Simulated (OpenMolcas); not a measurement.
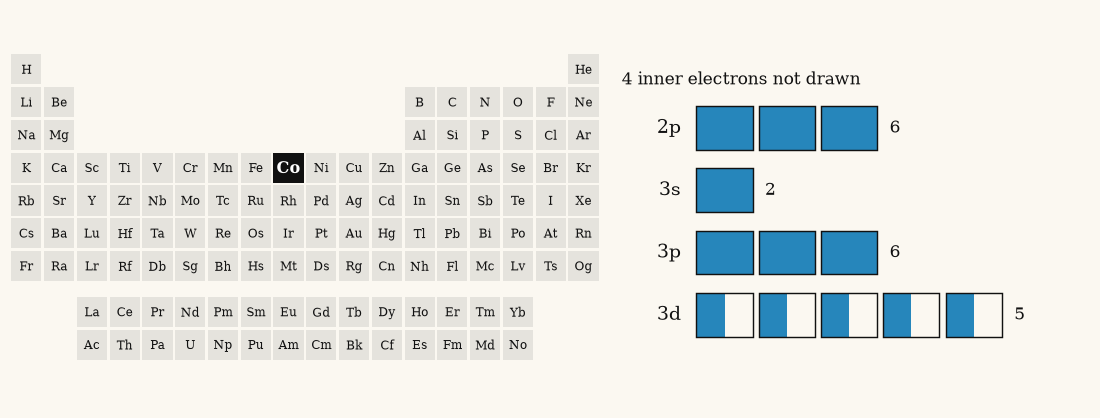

Left, the place of cobalt in the periodic table; right, the outer shells of the leading configuration of the lowest level: a box for each of the 2l + 1 orbitals, shaded by the share of the shell that is filled, with the electron count at the right.

**Co⁴⁺: multiconfigurational calculation (part 1 of 2)**

System: Co⁴⁺, among 6 point charges of −2.2 e at 1.91 Å, octahedron (Oh), whose field is part of the energies.
Method: state-averaged CASSCF, active space 5 electrons in the shell 3d, basis ANO-RCC-VDZP, DKH2 scalar Hamiltonian, spin-orbit coupling by RASSI with atomic mean-field integrals (OpenMolcas).

### Input file
```
&GATEWAY
Coord
1

Co 0.0 0.0 0.0
Basis=ANO-RCC-VDZP
Group=XYZ
NoMove
AngMom=0.0 0.0 0.0
AMFI
XField
3 Angstrom 0
1.910000 0.000000 0.000000 -2.200000
0.000000 1.910000 0.000000 -2.200000
0.000000 0.000000 1.910000 -2.200000
&SEWARD
&RASSCF
FileOrb=start.orb
Symmetry=1
Spin=6
nActEl=5 0 0
Inactive=3 6
Ras2=5 0
CIRoot=1 1 1
SDav=1
CIMx=300
Iter=120 100
PrWF=0.3
OrbListing=Nothing
MaxOrb=0
>>> COPY $Project.JobIph JOB001
&RASSCF
FileOrb=start.orb
Symmetry=1
Spin=4
nActEl=5 0 0
Inactive=3 6
Ras2=5 0
CIRoot=24 24 1
SDav=24
CIMx=300
Iter=120 100
PrWF=0.3
OrbListing=Nothing
MaxOrb=0
>>> COPY $Project.JobIph JOB002
&RASSCF
FileOrb=start.orb
Symmetry=1
Spin=2
nActEl=5 0 0
Inactive=3 6
Ras2=5 0
CIRoot=75 75 1
SDav=75
CIMx=300
Iter=120 100
PrWF=0.3
OrbListing=Nothing
MaxOrb=0
>>> COPY $Project.JobIph JOB003
&RASSI
NrOfJobIphs=3 1 24 75
1
1 2 3 4 5 6 7 8 9 10 11 12 13 14 15 16 17 18 19 20 21 22 23 24
1 2 3 4 5 6 7 8 9 10 11 12 13 14 15 16 17 18 19 20 21 22 23 24 25 26 27
28 29 30 31 32 33 34 35 36 37 38 39 40 41 42 43 44 45 46 47 48 49 50 51
52 53 54 55 56 57 58 59 60 61 62 63 64 65 66 67 68 69 70 71 72 73 74 75
IphNames
JOB001
JOB002
JOB003
EJob
SpinOrbit
DIPRint=1.0
SOCoupling=1000.0
Subsets=2
Property=9
'ANGMOM' 1 'ANGMOM' 2 'ANGMOM' 3 'MLTPL  1' 1 'MLTPL  1' 2 'MLTPL  1' 3
'AMFI' 1 'AMFI' 2 'AMFI' 3
SOProperty=3
'ANGMOM' 1 'ANGMOM' 2 'ANGMOM' 3
```

The file start.orb holds starting orbitals from an earlier step. A driver script formed the levels outside the program, from RASSI's spin-orbit matrix and the active-space energies, averaged over the components of each term or state.

Launched with:
```bash
OMP_NUM_THREADS=1 MOLCAS_MEM=1689 MOLCAS_PROJECT=a pymolcas a.inp > a.log  # once for each step of the input, in one work folder
```

### Log (extracts)
```
--- SEWARD ---
Basis set label: CO.ANO-RCC...5S4P2D1F.

      Electronic valence basis set:
      ------------------
      Associated Effective Charge  27.000000 au
      Associated Actual Charge     27.000000 au
      Nuclear Model: Point charge

      Shell  nPrim  nBasis  Cartesian Spherical Contaminant
         s      21       5        X
         p      15       4        X
         d      10       2                 X
         f       6       1                 X
                  Relativistic Douglas-Kroll-Hess integrals:
                    - DKH order of Hamiltonian: 2
                    - DKH order of Properties : 0
                  Atomic mean-field integrals
--- RASSCF ---
Wave function specifications:
      -----------------------------

      Number of closed shell electrons          18
      Number of electrons in active shells       5
      Max number of holes in RAS1 space          0
      Max nr of electrons in RAS3 space          0
      Number of inactive orbitals                9
      Number of active orbitals                  5
      Number of secondary orbitals              20
      Spin quantum number                      2.5
      State symmetry                             1
Orbital specifications:
      -----------------------

      Symmetry species                           1   2
                                                ag  au
      Frozen orbitals                            0   0
      Inactive orbitals                          3   6
      Active orbitals                            5   0
      RAS1 orbitals                              0   0
      RAS2 orbitals                              5   0
      RAS3 orbitals                              0   0
      Secondary orbitals                         7  13
      Deleted orbitals                           0   0
      Number of basis functions                 15  19
      Number of CSFs                             1
      Number of root(s) required                 1
      Iter CI   SX   CI       RASSCF       Energy    max ROT     max BLB   max BLB  Level Ln srch  Step   QN
          iter iter root      energy       change     param      element    value   shift minimum  type update
 Nr of preliminary CI iterations:   1
      Total energies have been shifted. Add                -1000.00 au
        1   1    6    1  -401.90519636    0.00E+00  -2.28E-01*   6  12 2 -7.19E-01*  0.00   0.00    SX    NO
        2   1    5    1  -402.63602025   -7.31E-01* -2.60E-02    6  12 2  3.24E-01*  0.47   0.00    SX    NO
        3   1    4    1  -402.66427666   -2.83E-02*  1.43E-02    6  13 1  3.23E-02*  0.37   0.00    SX    NO
        4   1    4    1  -402.66606323   -1.79E-03*  2.89E-03    4  10 2  2.15E-02*  0.40   0.00    SX    NO
        5   1    4    1  -402.66622396   -1.61E-04* -9.40E-04    6  12 2 -4.10E-03*  0.39   0.78    QN   YES
        6   1    4    1  -402.66624012   -1.62E-05* -6.52E-05    4  10 2  2.59E-04*  0.40   1.02    QN   YES
        7   1    3    1  -402.66624020   -7.84E-08* -9.31E-06    6  12 2  5.79E-05   0.40   1.17    QN   YES
        8   1    2    1  -402.66624020   -2.05E-09   3.22E-07    6   9 2 -1.27E-06   0.40   1.01    QN   YES
      Convergence after  8 iterations
        9   1    2    1  -402.66624020   -3.41E-12   3.22E-07    6  12 2 -1.71E-07   0.40   1.01    QN   YES
      Natural orbitals and occupation numbers for root  1
      sym 1:   1.000000   1.000000   1.000000   1.000000   1.000000
::    RASSCF root number  1 Total energy:  -1402.66624020
--- RASSCF ---
Wave function specifications:
      -----------------------------

      Number of closed shell electrons          18
      Number of electrons in active shells       5
      Max number of holes in RAS1 space          0
      Max nr of electrons in RAS3 space          0
      Number of inactive orbitals                9
      Number of active orbitals                  5
      Number of secondary orbitals              20
      Spin quantum number                      1.5
      State symmetry                             1
Orbital specifications:
      -----------------------

      Symmetry species                           1   2
                                                ag  au
      Frozen orbitals                            0   0
      Inactive orbitals                          3   6
      Active orbitals                            5   0
      RAS1 orbitals                              0   0
      RAS2 orbitals                              5   0
      RAS3 orbitals                              0   0
      Secondary orbitals                         7  13
      Deleted orbitals                           0   0
      Number of basis functions                 15  19
      Number of CSFs                            24
      Number of root(s) required                24
      Iter CI   SX   CI       RASSCF       Energy    max ROT     max BLB   max BLB  Level Ln srch  Step   QN
          iter iter root      energy       change     param      element    value   shift minimum  type update
 Nr of preliminary CI iterations:   1
      Total energies have been shifted. Add                -1000.00 au
        1   1    3    0  -402.42077958    0.00E+00   1.19E-02    4  11 1 -2.52E-02*  0.39   0.00    SX    NO
        2   1    4    0  -402.42206149   -1.28E-03* -1.40E-03    4  10 2 -1.72E-02*  0.37   0.00    SX    NO
        3   1    4    0  -402.42214832   -8.68E-05*  9.46E-04    4  10 2  2.11E-03*  0.38   0.00    SX    NO
        4   1    4    0  -402.42215571   -7.39E-06*  1.98E-04    4  10 2 -1.36E-03*  0.37   0.00    SX    NO
        5   1    4    0  -402.42215641   -6.96E-07*  6.52E-05    4  10 2  3.03E-04*  0.37   0.77    QN   YES
        6   1    3    0  -402.42215648   -7.74E-08* -4.12E-06    4  10 2 -1.51E-05   0.37   1.02    QN   YES
        7   1    2    0  -402.42215648   -2.88E-10   6.77E-07    4  10 2 -3.60E-06   0.37   1.20    QN   YES
      Convergence after  7 iterations
        8   1    2    0  -402.42215648   -7.28E-12   6.77E-07    4  11 1 -3.63E-08   0.37   1.20    QN   YES
      Natural orbitals and occupation numbers for root  1
      sym 1:   0.433926   1.563117   1.012845   1.033778   0.956334
      Natural orbitals and occupation numbers for root  2
      sym 1:   0.435623   1.035664   1.013012   1.561245   0.954456
      Natural orbitals and occupation numbers for root  3
      sym 1:   1.587866   1.008757   0.983851   1.008101   0.411426
::    RASSCF root number  1 Total energy:  -1402.47779456
::    RASSCF root number  2 Total energy:  -1402.47779456
::    RASSCF root number  3 Total energy:  -1402.47779456
::    RASSCF root number  4 Total energy:  -1402.47444232
::    RASSCF root number  5 Total energy:  -1402.47444232
::    RASSCF root number  6 Total energy:  -1402.47444232
::    RASSCF root number  7 Total energy:  -1402.47348219
::    RASSCF root number  8 Total energy:  -1402.47348219
::    RASSCF root number  9 Total energy:  -1402.47314038
::    RASSCF root number 10 Total energy:  -1402.43930647
::    RASSCF root number 11 Total energy:  -1402.43930647
::    RASSCF root number 12 Total energy:  -1402.43930647
::    RASSCF root number 13 Total energy:  -1402.42839163
::    RASSCF root number 14 Total energy:  -1402.42839163
::    RASSCF root number 15 Total energy:  -1402.42839163
::    RASSCF root number 16 Total energy:  -1402.42636395
::    RASSCF root number 17 Total energy:  -1402.42636395
::    RASSCF root number 18 Total energy:  -1402.34471836
::    RASSCF root number 19 Total energy:  -1402.34471836
::    RASSCF root number 20 Total energy:  -1402.34471836
::    RASSCF root number 21 Total energy:  -1402.34133763
::    RASSCF root number 22 Total energy:  -1402.34133763
::    RASSCF root number 23 Total energy:  -1402.34133763
::    RASSCF root number 24 Total energy:  -1402.34095004
--- RASSCF ---
Wave function specifications:
      -----------------------------

      Number of closed shell electrons          18
      Number of electrons in active shells       5
      Max number of holes in RAS1 space          0
      Max nr of electrons in RAS3 space          0
      Number of inactive orbitals                9
      Number of active orbitals                  5
      Number of secondary orbitals              20
      Spin quantum number                      0.5
      State symmetry                             1
Orbital specifications:
      -----------------------

      Symmetry species                           1   2
                                                ag  au
      Frozen orbitals                            0   0
      Inactive orbitals                          3   6
      Active orbitals                            5   0
      RAS1 orbitals                              0   0
      RAS2 orbitals                              5   0
      RAS3 orbitals                              0   0
      Secondary orbitals                         7  13
      Deleted orbitals                           0   0
      Number of basis functions                 15  19
      Number of CSFs                            75
      Number of root(s) required                75
      Iter CI   SX   CI       RASSCF       Energy    max ROT     max BLB   max BLB  Level Ln srch  Step   QN
          iter iter root      energy       change     param      element    value   shift minimum  type update
 Nr of preliminary CI iterations:   1
      Total energies have been shifted. Add                -1000.00 au
        1   1    3    0  -402.27653872    0.00E+00   7.20E-03    5  12 1 -1.52E-02*  0.37   0.00    SX    NO
        2   1    4    0  -402.27700746   -4.69E-04*  8.79E-04    4  10 2 -1.06E-02*  0.36   0.00    SX    NO
        3   1    4    0  -402.27704056   -3.31E-05*  5.92E-04    4  10 2  1.39E-03*  0.36   0.00    SX    NO
        4   1    4    0  -402.27704350   -2.94E-06*  1.32E-04    4  10 2 -8.70E-04*  0.36   0.00    SX    NO
        5   1    4    0  -402.27704379   -2.90E-07* -4.25E-05    4  10 2  2.04E-04*  0.36   0.76    QN   YES
        6   1    3    0  -402.27704383   -3.39E-08*  2.38E-06    4  10 2 -9.47E-06   0.36   1.01    QN   YES
        7   1    2    0  -402.27704383   -1.05E-10  -4.06E-07    4  10 2 -2.24E-06   0.36   1.22    QN   YES
      Convergence after  7 iterations
        8   1    2    0  -402.27704383   -3.87E-12  -4.06E-07    5  12 1 -2.19E-08   0.36   1.22    QN   YES
      Natural orbitals and occupation numbers for root  1
      sym 1:   1.378905   1.050783   1.388567   0.624695   0.557051
      Natural orbitals and occupation numbers for root  2
      sym 1:   0.574167   1.401531   1.419138   1.017326   0.587837
      Natural orbitals and occupation numbers for root  3
      sym 1:   0.573310   1.404030   1.419405   1.015364   0.587892
::    RASSCF root number  1 Total energy:  -1402.39678382
::    RASSCF root number  2 Total energy:  -1402.39678382
::    RASSCF root number  3 Total energy:  -1402.39678382
::    RASSCF root number  4 Total energy:  -1402.39510262
::    RASSCF root number  5 Total energy:  -1402.39404978
::    RASSCF root number  6 Total energy:  -1402.39404978
::    RASSCF root number  7 Total energy:  -1402.39404978
::    RASSCF root number  8 Total energy:  -1402.39357262
::    RASSCF root number  9 Total energy:  -1402.39357262
::    RASSCF root number 10 Total energy:  -1402.39357262
::    RASSCF root number 11 Total energy:  -1402.39278509
::    RASSCF root number 12 Total energy:  -1402.39278509
::    RASSCF root number 13 Total energy:  -1402.39133344
::    RASSCF root number 14 Total energy:  -1402.36397741
::    RASSCF root number 15 Total energy:  -1402.36397741
::    RASSCF root number 16 Total energy:  -1402.36397741
::    RASSCF root number 17 Total energy:  -1402.35723653
::    RASSCF root number 18 Total energy:  -1402.35723653
::    RASSCF root number 19 Total energy:  -1402.34936384
::    RASSCF root number 20 Total energy:  -1402.34936384
::    RASSCF root number 21 Total energy:  -1402.34936384
::    RASSCF root number 22 Total energy:  -1402.34668664
::    RASSCF root number 23 Total energy:  -1402.34340424
::    RASSCF root number 24 Total energy:  -1402.34340424
::    RASSCF root number 25 Total energy:  -1402.34340424
::    RASSCF root number 26 Total energy:  -1402.33064977
::    RASSCF root number 27 Total energy:  -1402.33064977
::    RASSCF root number 28 Total energy:  -1402.33064977
::    RASSCF root number 29 Total energy:  -1402.32883819
::    RASSCF root number 30 Total energy:  -1402.32883819
```

(Continued in part 2.) Outcome of the run: converged.

The OpenMolcas run behind this took 31 s of wall time on one thread of Intel Xeon Platinum 8488C (Sapphire Rapids). The host was shared with other jobs, which can slow a run.
